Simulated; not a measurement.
## ZnSnN2 (Pna2_1): G0W0 levels on several kinds of atomic data

How far do the atomic datasets move the G0W0 levels of ZnSnN2 (Pna2_1)?

Calculated with an electronic-structure code; G0W0 on PBE, plane waves, several kinds of atomic data.

### Step 1. Starting point

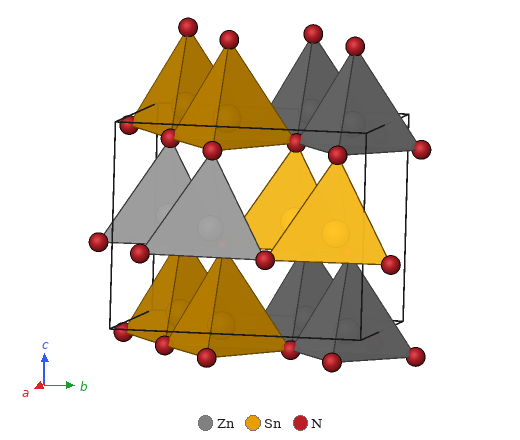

Start, viewed slightly off an axis; zinc grey, tin orange, nitrogen red. Some periodic images of atoms are drawn too.

Coordinates:

```
Zn Sn N
1.0
     5.85427    0.00000    0.00000
     0.00000    6.73745    0.00000
     0.00000    0.00000    5.48058
Zn Sn N
4 4 8
Cartesian
  3.4134 5.8949 5.4741
  2.4409 0.8426 2.7338
  5.3680 2.5262 2.7338
  0.4863 4.2113 5.4741
  3.4447 2.5270 5.4766
  2.4096 4.2105 2.7363
  5.3368 5.8957 2.7363
  0.5175 0.8418 5.4766
  3.4095 2.5223 2.0736
  2.4448 4.2152 4.8139
  5.3719 5.8910 4.8139
  0.4824 0.8464 2.0736
  3.3938 5.9006 2.0473
  2.4605 0.8369 4.7876
  5.3876 2.5318 4.7876
  0.4667 4.2056 2.0473
```

The cell and positions are those that the Materials Project relaxed with its own functionals (PBE, PBE+U or r2SCAN), kept fixed.

### Step 2. PAW set soft_1 data

Now the one-shot GW correction: screening in the RPA, then the self-energy of the levels asked for. This step takes PAW set soft_1 files.

This step: G0W0 on PBE, plane waves, PAW; PAW set soft_1.

File input.yaml:

```yaml
crystal:
  lattice:
    - [5.8542731, 0.0, 0.0]
    - [0.0, 6.7374542, 0.0]
    - [0.0, 0.0, 5.48058331]
  atoms:
    - { symbol: Zn, position: [0.58306262, 0.87494525, 0.99881237] }
    - { symbol: Zn, position: [0.41693738, 0.12505475, 0.49881237] }
    - { symbol: Zn, position: [0.91693738, 0.37494525, 0.49881237] }
    - { symbol: Zn, position: [0.08306262, 0.62505475, 0.99881237] }
    - { symbol: Sn, position: [0.58840042, 0.37506264, 0.9992746] }
    - { symbol: Sn, position: [0.41159958, 0.62493736, 0.4992746] }
    - { symbol: Sn, position: [0.91159958, 0.87506264, 0.4992746] }
    - { symbol: Sn, position: [0.08840042, 0.12493736, 0.9992746] }
    - { symbol: "N", position: [0.58239595, 0.37436694, 0.37835473] }
    - { symbol: "N", position: [0.41760405, 0.62563306, 0.87835473] }
    - { symbol: "N", position: [0.91760405, 0.87436694, 0.87835473] }
    - { symbol: "N", position: [0.08239595, 0.12563306, 0.37835473] }
    - { symbol: "N", position: [0.57971582, 0.87578583, 0.37355931] }
    - { symbol: "N", position: [0.42028418, 0.12421417, 0.87355931] }
    - { symbol: "N", position: [0.92028418, 0.37578583, 0.87355931] }
    - { symbol: "N", position: [0.07971582, 0.62421417, 0.37355931] }
kpoints:
  mp_grid: { grid: [2, 2, 2] }
hamiltonian:
  xc: pbe
  pseudopotentials: { kind: paw, paw: { folder: soft_1 } }
scf:
  occupations: { method: fixed }
gw:
  n_empty_bands: 901
  ecut_chi: 150.0
  qp_bands: [v6, c3]
  qp_kpoints: [[0, 0, 0]]
  screening: { model: contour_deformation }
```

Started as:

```
$ dft run input.yaml --threads 2 --pin off --max-ram 92160MiB --backend cuda --events-out ev --progress --plain --runs-dir out --devices 1 --max-vram 13GiB
```

Numbers of over 12 decimals in the logs are rounded to 6 here.

Output:

```text
GPUs: using 1 of 1 available (devices: 1).
Engine: dft, x86_64-unknown-linux-gnu
Pseudopotentials: kind: paw
Pseudopotential: Zn, paw, valence charge 12, recommended cutoff 420 eV (normal), soft_1/Zn.paw
Pseudopotential: Sn, paw, valence charge 14, recommended cutoff 420 eV (normal), soft_1/Sn.paw
Pseudopotential: N, paw, valence charge 5, recommended cutoff 420 eV (normal), soft_1/N.paw
Functional definition: PBE
  parameter kappa = 0.804
  parameter beta = 0.066725
  exchange = pbe_x(kappa = kappa, mu = beta*pi^2/3)
  correlation = pbe_c(beta = beta)
device memory: the entry about to start is reckoned to put 3.0 GiB on a device that reports 42.1 GiB free (of which the cap on the GPU budget leaves the run 13.0 GiB)
GPU FFT provider: cuFFT
GPU libraries: cuBLAS 13.8.2, cuFFT 12.4.0, cuSOLVER 12.3.4
Crystal: 16 atoms, lattice volume = 216.170 Å³
Basis set: ecut = 420 eV, 4231 PW (Γ)
Bands: 88, of which v1, the nominal top of the filled ones, is band 72 counted from 1 (71 counted from 0)
Symmetry: 4 space group operations
Space group: Pna21 (ITA 33), of the structure as read, at distance tolerance 6.0e-5 Å
k-points: 8
Non-local potential: Zn, projectors of the file, l = 0: 2, l = 1: 2, l = 2: 3, l = 3: 1
Non-local potential: Sn, projectors of the file, l = 0: 2, l = 1: 2, l = 2: 2, l = 3: 1
Non-local potential: N, projectors of the file, l = 0: 2, l = 1: 2, l = 2: 1
PAW form: soft (Blöchl's): semilocal exchange-correlation on the pseudo side does not see the compensation charge
PAW one-centre angular grid: Zn, 590 points (default); XC on 64 Gauss nodes
PAW one-centre angular grid: Sn, 590 points (default); XC on 64 Gauss nodes
PAW one-centre angular grid: N, 110 points (default); XC on 64 Gauss nodes
Initial density: superposition of atomic densities (chi_scale 0.1, normalization cell, long waves kept (reshape's long-wave potential 0.01 eV rms))
Initial wavefunctions: pseudopotential atomic-orbital guess
GPU buffer pool allocated for 76800 grid points (all kernels)
GPU transforms: local potential and band sums: pruned to the plane-wave sphere, on 40×45×40
Functional: x = pbe(κ = 0.804, μ = 0.219515), c = pbe(β = 0.066725)
SCF iter   1: F=—  HF=-40449.230770 eV  |F-HF|=—  |Δ(HF+E_count)|=         —  Δρ=8.78e-2  dr2=1.99e1  ethr=3.10e-3  ⟨swp⟩=4.5  Hψ=2674  notcnv=0  defer=102
preconditioner: auto → Resta (q_TF=auto, 2.550 Å⁻¹)  ε∞=4.8  [insulator: Δε(μ)=1.084 eV  Ē_g=15.534 eV  n_scr=64 (ndim 8)  ℏωp=30.3 eV  f_vac=0.000  ε∞_Penn≈4.8]
SCF iter   2: F=—  HF=-40444.286905 eV  |F-HF|=—  |Δ(HF+E_count)|=    4.94e0  Δρ=3.27e-2  dr2=1.54e0  ethr=3.10e-3  ⟨swp⟩=3.0  Hψ=1357  notcnv=0  defer=108
SCF iter   3: F=—  HF=-40444.039868 eV  |F-HF|=—  |Δ(HF+E_count)|=   2.47e-1  Δρ=1.75e-2  dr2=5.24e-1  ethr=1.07e-3  ⟨swp⟩=3.0  Hψ=977  notcnv=0  defer=108
SCF iter   4: F=—  HF=-40444.041917 eV  |F-HF|=—  |Δ(HF+E_count)|=   2.05e-3  Δρ=1.08e-2  dr2=1.34e-1  ethr=3.64e-4  ⟨swp⟩=2.0  Hψ=978  notcnv=0  defer=108
SCF iter   5: F=—  HF=-40444.003824 eV  |F-HF|=—  |Δ(HF+E_count)|=   3.81e-2  Δρ=2.35e-3  dr2=9.07e-3  ethr=9.31e-5  ⟨swp⟩=2.0  Hψ=1170  notcnv=0  defer=110
SCF iter   6: F=—  HF=-40444.010771 eV  |F-HF|=—  |Δ(HF+E_count)|=   6.95e-3  Δρ=4.53e-4  dr2=3.75e-4  ethr=6.30e-6  ⟨swp⟩=2.1  Hψ=1060  notcnv=0  defer=110
SCF iter   7: F=—  HF=-40444.011244 eV  |F-HF|=—  |Δ(HF+E_count)|=   4.73e-4  Δρ=2.85e-4  dr2=1.44e-4  ethr=2.61e-7  ⟨swp⟩=2.0  Hψ=1191  notcnv=0  defer=107
SCF iter   8: F=—  HF=-40444.011373 eV  |F-HF|=—  |Δ(HF+E_count)|=   1.30e-4  Δρ=9.48e-5  dr2=1.75e-5  ethr=1.00e-7  ⟨swp⟩=2.0  Hψ=1040  notcnv=0  defer=96
SCF iter   9: F=—  HF=-40444.011379 eV  |F-HF|=—  |Δ(HF+E_count)|=   5.66e-6  Δρ=7.14e-5  dr2=1.20e-5  ethr=1.22e-8  ⟨swp⟩=2.0  Hψ=1042  notcnv=0  defer=78
SCF iter  10: F=—  HF=-40444.011378 eV  |F-HF|=—  |Δ(HF+E_count)|=   1.45e-6  Δρ=1.52e-5  dr2=3.18e-7  ethr=8.36e-9  ⟨swp⟩=2.0  Hψ=798  notcnv=0  defer=78
SCF iter  11: F=-40444.011378 eV  HF=-40444.011378 eV  |F-HF|=1.50e-8  |Δ(HF+E_count)|=   3.57e-7  Δρ=3.38e-6  dr2=1.88e-8  ethr=6.94e-11  ⟨swp⟩=12.2  Hψ=2995  notcnv=0
SCF 1 converged in 11 iterations: F = -40444.011378 eV  dr2 = 1.88e-8
[...]
device memory: the entry about to start is reckoned to put 3.7 GiB (of the 3.8 GiB reckoned in all, the device holds 0.1 GiB already) on a device that reports 41.7 GiB free (of which the cap on the GPU budget leaves the run 12.9 GiB)
NSCF: frozen V_eff on 8 k-points
[...]
device memory: the entry about to start is reckoned to put 5.6 GiB on a device that reports 41.7 GiB free (of which the cap on the GPU budget leaves the run 13.0 GiB)
NSCF: frozen V_eff on 8 k-points
G₀W₀ screening: q 1/8
[... further progress lines ...]
SCF converged after 11 iterations
Free energy (F): -40444.011378 eV
Harris-Foulkes:  -40444.011378 eV  (|F-HF|=1.50e-8)
Internal energy: -40444.011378 eV  (E = F + TS)
E sigma→0 (E₀):  -40444.011378 eV
Fermi energy:    9.822222 eV
--- Per-component energies (eV) ---
  E_band       = -0.301119
  E_kinetic    = 2284.990651
  E_local      = -12747.386280  (includes V_loc(G=0)·N_el)
  E_nonlocal   = 4152.567341
  E_hartree    = 5293.082478
  E_xc         = -1287.051217
  E_vxc        = -1121.395819  (∫ρ·V_xc dr)
  E_paw        = -26106.338726  (= ΣΔE_a)
  E_vpaw       = -3155.243435  (= ΣTr[D̂ρ^β])
  E_aug_tail   = 0.007052  (compensation charges beyond the density's cutoff)
  E_ewald      = -12033.882677
  E_smearing   = -0.000000  (= −TS)
  E_closure    = 0.000000  (closes the sum)
  Σ components = -40444.011378   (vs F -40444.011378, Δ=0.00e0)
--- Band table (eV; the first three rows and the last of 8) ---
  k-point 0: bands = [... 68 lower, 9.0420, 9.7442, 9.7837, 9.8222, 10.0184, 12.6149, 13.5027, 14.1126, ... 12 higher]
  k-point 1: bands = [... 68 lower, 9.3442, 9.3442, 9.3767, 9.3767, 12.3662, 12.3662, 13.2092, 13.2092, ... 12 higher]
  k-point 2: bands = [... 68 lower, 9.2434, 9.2434, 9.4091, 9.4091, 12.1356, 12.1356, 14.4273, 14.4273, ... 12 higher]
  k-point 7: bands = [... 68 lower, 8.4765, 8.4765, 8.6666, 8.6666, 13.4884, 13.4884, 13.5177, 13.5177, ... 12 higher]
--- G₀W₀: contour deformation, 8 samples at zero and on the imaginary axis and 1 off it, 8 q-points, 901 empty bands' worth ---
  eigenvalues of the whole cell's RPA ε∞ on this k-mesh (on a slab, of 1 + 4πα/V) = 541.3835, 727.9972, 1156.1930; static W/v taken at q = 0 is 0.001305
  bands read: the sum over 973 bands ends inside a degenerate multiplet in 7 slots, whose members it reads at an even weight; the widest, k=5: bands 973 to 976 (counted from 1) at 1/4 each
    ik  band        ε_KS         Σx   Σc(E_QP)       V_xc       Z   E_QP_lin       E_QP  E_QP is
     0    67      8.9429   -24.9107     3.9112   -20.5419  0.7068     8.4776     8.4854  root
     0    68      8.9498   -25.2834     3.9736   -20.8336  0.7075     8.4652     8.4736  root
     0    69      9.0420   -25.6174     4.1223   -20.9907  0.7065     8.5278     8.5377  root
     0    70      9.7442   -25.3072     3.5317   -21.4166  0.7110     9.3811     9.3854  root
     0    71      9.7837   -25.8560     3.6311   -21.8521  0.7110     9.4063     9.4110  root
     0    72      9.8222   -25.7375     3.5637   -21.8120  0.7114     9.4562     9.4605  root
     0    73     10.0184   -11.4887    -3.6768   -15.3160  0.7444    10.1697    10.1690  root
     0    74     12.6149   -10.6754    -4.6142   -15.5838  0.7471    12.9116    12.9091  root
     0    75     13.5027   -11.4241    -4.8148   -16.6426  0.7299    13.9119    13.9064  root
```

Wall time 31 s (1 × NVIDIA H100 80GB HBM3 (shared by 6 runs) with 2 threads of AMD EPYC 7R13 (Zen 3), shared host); peak memory 2.1 GiB; 44 s of CPU time.

This step gave:

```
bands summed                                 : 973
RPA ε∞ on this mesh (eigenvalues)            : 541.4, 728.0, 1156
plane waves in the screening matrix          : 905
q-points in the mesh                         : 8
least direct G0W0 gap on the computed points : 0.7085 eV
```

### Step 3. Hard PAW data

This step: G0W0 on PBE, plane waves, PAW.

Edit input.yaml of step 2 so:

```diff
@@ -26,3 +26,3 @@
   xc: pbe
-  pseudopotentials: { kind: paw, paw: { folder: soft_1 } }
+  pseudopotentials: { kind: paw, source: dft }
 scf:
```

Output:

```text
GPUs: using 1 of 1 available (devices: 1).
[...]
GPU FFT provider: cuFFT
GPU libraries: cuBLAS 13.8.2, cuFFT 12.4.0, cuSOLVER 12.3.4
Crystal: 16 atoms, lattice volume = 216.170 Å³
Basis set: ecut = 870 eV, 12571 PW (Γ)
Bands: 125, of which v1, the nominal top of the filled ones, is band 104 counted from 1 (103 counted from 0)
[... 1 set-up line left out ...]
[...]
k-points: 8
[...]
GPU buffer pool allocated for 233280 grid points (all kernels)
[...]
SCF iter   1: F=—  HF=-71910.244884 eV  |F-HF|=—  |Δ(HF+E_count)|=         —  Δρ=9.95e-2  dr2=2.25e1  ethr=3.10e-3  ⟨swp⟩=4.8  Hψ=2912  notcnv=0  defer=146
[...]
SCF iter  11: F=-71904.383785 eV  HF=-71904.383785 eV  |F-HF|=6.15e-8  |Δ(HF+E_count)|=   3.03e-7  Δρ=7.10e-6  dr2=8.40e-8  ethr=4.81e-11  ⟨swp⟩=10.1  Hψ=4076  notcnv=0
SCF 1 converged in 11 iterations: F = -71904.383785 eV  dr2 = 8.40e-8
[...]
NSCF: frozen V_eff on 8 k-points
[...]
G₀W₀ screening: q 1/8
[... further progress lines ...]
SCF converged after 11 iterations
Free energy (F): -71904.383785 eV
[...]
Internal energy: -71904.383785 eV  (E = F + TS)
E sigma→0 (E₀):  -71904.383785 eV
Fermi energy:    11.655066 eV
[...]
--- Band table (eV; the first three rows and the last of 8) ---
  k-point 0: bands = [... 100 lower, 10.8765, 11.5776, 11.6163, 11.6551, 11.8641, 14.4574, 15.3444, 15.9495, ... 17 higher]
  k-point 1: bands = [... 100 lower, 11.1776, 11.1776, 11.2102, 11.2102, 14.2093, 14.2093, 15.0495, 15.0495, ... 17 higher]
  k-point 2: bands = [... 100 lower, 11.0765, 11.0765, 11.2432, 11.2432, 13.9782, 13.9782, 16.2677, 16.2677, ... 17 higher]
  k-point 7: bands = [... 100 lower, 10.3119, 10.3119, 10.5020, 10.5020, 15.3292, 15.3292, 15.3582, 15.3582, ... 17 higher]
[...]
0    99     10.7775   -24.9087     3.9193   -20.5435  0.7062    10.3238    10.3316  root
     0   100     10.7839   -25.2808     3.9836   -20.8339  0.7067    10.3125    10.3206  root
     0   101     10.8765   -25.6158     4.1341   -20.9914  0.7061    10.3764    10.3862  root
     0   102     11.5776   -25.3192     3.5482   -21.4237  0.7100    11.2262    11.2303  root
     0   103     11.6163   -25.8456     3.6436   -21.8436  0.7102    11.2535    11.2579  root
     0   104     11.6551   -25.7299     3.5763   -21.8055  0.7106    11.3029    11.3069  root
     0   105     11.8641   -11.4444    -3.6993   -15.2900  0.7433    12.0111    12.0104  root
     0   106     14.4574   -10.6583    -4.6210   -15.5738  0.7459    14.7545    14.7519  root
     0   107     15.3444   -11.4097    -4.8246   -16.6386  0.7284    15.7545    15.7486  root
```

Run time: 64 s. Hardware: 1 × NVIDIA H100 80GB HBM3 (shared by 6 runs) with 2 threads; peak memory 3.8 GiB; 1.8 min of CPU time.

This step gave:

* bands summed: 1005
* RPA ε∞ on this mesh (eigenvalues): 478.8, 626.7, 970.6
* plane waves in the screening matrix: 905
* q-points in the mesh: 8
* least direct G0W0 gap on the computed points: 0.7035 eV

### Step 4. Norm-conserving data

This step: G0W0 on PBE, plane waves, norm-conserving pseudopotentials.

Edit input.yaml of step 3 so:

```diff
@@ -26,3 +26,3 @@
   xc: pbe
-  pseudopotentials: { kind: paw, source: dft }
+  pseudopotentials: { kind: nc }
 scf:
```

Output:

```text
GPUs: using 1 of 1 available (devices: 1).
[...]
GPU FFT provider: cuFFT
GPU libraries: cuBLAS 13.8.2, cuFFT 12.4.0, cuSOLVER 12.3.4
Crystal: 16 atoms, lattice volume = 216.170 Å³
Basis set: ecut = 1240 eV, 21389 PW (Γ)
Bands: 106, of which v1, the nominal top of the filled ones, is band 88 counted from 1 (87 counted from 0)
[... 1 set-up line left out ...]
[...]
k-points: 8
[...]
0    86     10.9130   -25.3030     3.5414   -21.4074  0.7104    10.5545    10.5588  root
     0    87     10.9509   -25.8271     3.6356   -21.8250  0.7105    10.5798    10.5844  root
     0    88     10.9897   -25.7087     3.5679   -21.7851  0.7109    10.6299    10.6341  root
     0    89     11.1955   -11.4582    -3.6975   -15.3021  0.7438    11.3425    11.3419  root
     0    90     13.7882   -10.6634    -4.6238   -15.5821  0.7465    14.0857    14.0831  root
     0    91     14.6752   -11.4160    -4.8227   -16.6462  0.7288    15.0887    15.0827  root
[key lines of the parts left out:]
SCF converged after 11 iterations
Free energy (F): -33936.940013 eV
Fermi energy:    10.989743 eV
```

The job ended after 56 s (1 × NVIDIA H100 80GB HBM3 (shared by 6 runs) with 2 threads; peak memory 5.3 GiB; 85 s of CPU time).

This step gave:

```yaml
bands_summed: 989
rpa_eps_infinity_on_this_mesh_eigenvalues: 499.2, 651.3, 1017
plane_waves_in_the_screening_matrix: 905
least_direct_g0w0_gap_on_the_computed_points: 0.7078 eV
```

### Step 5. The levels at Γ

PBE levels at Γ, in eV from the top filled level at Γ, which need not be the valence top:

| band | PAW set soft_1 | hard PAW | norm-conserving |
| --- | --- | --- | --- |
| v6 | -0.879 | -0.878 | -0.876 |
| v5 | -0.872 | -0.871 | -0.870 |
| v4 | -0.780 | -0.779 | -0.778 |
| v3 | -0.078 | -0.077 | -0.077 |
| v2 | -0.039 | -0.039 | -0.039 |
| v1 | 0.000 | 0.000 | 0.000 |
| c1 | 0.196 | 0.209 | 0.206 |
| c2 | 2.793 | 2.802 | 2.799 |
| c3 | 3.681 | 3.689 | 3.686 |

G0W0 levels at Γ, in eV from the top filled level at Γ, which need not be the valence top:

| band | PAW set soft_1 | hard PAW | norm-conserving |
| --- | --- | --- | --- |
| v6 | -0.975 | -0.975 | -0.970 |
| v5 | -0.987 | -0.986 | -0.981 |
| v4 | -0.923 | -0.921 | -0.915 |
| v3 | -0.075 | -0.077 | -0.075 |
| v2 | -0.050 | -0.049 | -0.050 |
| v1 | 0.000 | 0.000 | 0.000 |
| c1 | 0.709 | 0.704 | 0.708 |
| c2 | 3.449 | 3.445 | 3.449 |
| c3 | 4.446 | 4.442 | 4.449 |

Times are wall times on 1 × NVIDIA H100 80GB HBM3 (shared by 6 runs) with 2 threads of AMD EPYC 7R13 (Zen 3), shared host, good to a factor of about two.

| data | cutoff (eV) | plane waves | electrons | time | host memory (GiB) |
| --- | --- | --- | --- | --- | --- |
| PAW set soft_1 | 420 | 4231 | 144.0 | 31 s | 2.1 |
| hard PAW | 870 | 12571 | 208.0 | 64 s | 3.8 |
| norm-conserving | 1240 | 21389 | 176.0 | 56 s | 5.3 |

### Step 6. Results

```yaml
paw_set_soft_1: direct gap at Γ 0.71 eV (start 0.20 eV)
hard_paw: direct gap at Γ 0.70 eV (start 0.21 eV)
norm_conserving: direct gap at Γ 0.71 eV (start 0.21 eV)
settings: 2×2×2 mesh, 901 empty bands, screening to 150 eV
```

Against the hard PAW run, the direct G0W0 gap at Γ differs by +0.01 eV (PAW set soft_1) and +0.004 eV (norm-conserving), and the starting gap by −0.01 and −0.003 eV. The largest difference in any level is +0.01 eV, for c3 on norm-conserving data. All runs share mesh, empty bands and screening cutoff, which are modest; harder data converge more slowly in bands, so part of the differences is basis error. On this mesh the RPA ε∞ passes 90, more than nearly any semiconductor shows; a coarse mesh does this where one point with a narrow direct gap carries much weight. The screening is then too strong, and the G0W0 gap should not be taken as the material's. A d shell, filled or nearly so, lies near the gap. One-shot GW converges very slowly in bands there, not always from below, and on a semilocal start the gap tends to come out low; starts rich in exact exchange can overshoot instead. The many-body steps are scalar-relativistic: spin-orbit coupling is not in them.

[Paths, hosts, dates, memory and timing lines, banners, echoed tables and standing remarks are left out of the program output.]

[Logs are printed without paths, hosts, clocks, repeated set-up lines and the standing remarks that a program may print on its own settings, such as how far it seeks lower states.]

[Runs of the session that timed out or met a known fault of the program may be left out.]

[Cells called generated may have been cut or substituted from an entry of the Crystallography Open Database or the Materials Project.]

[Hosts, paths, dates, database ids (printed as entryN), source tags and the programs' standing remarks are cut or masked in the printed files.]
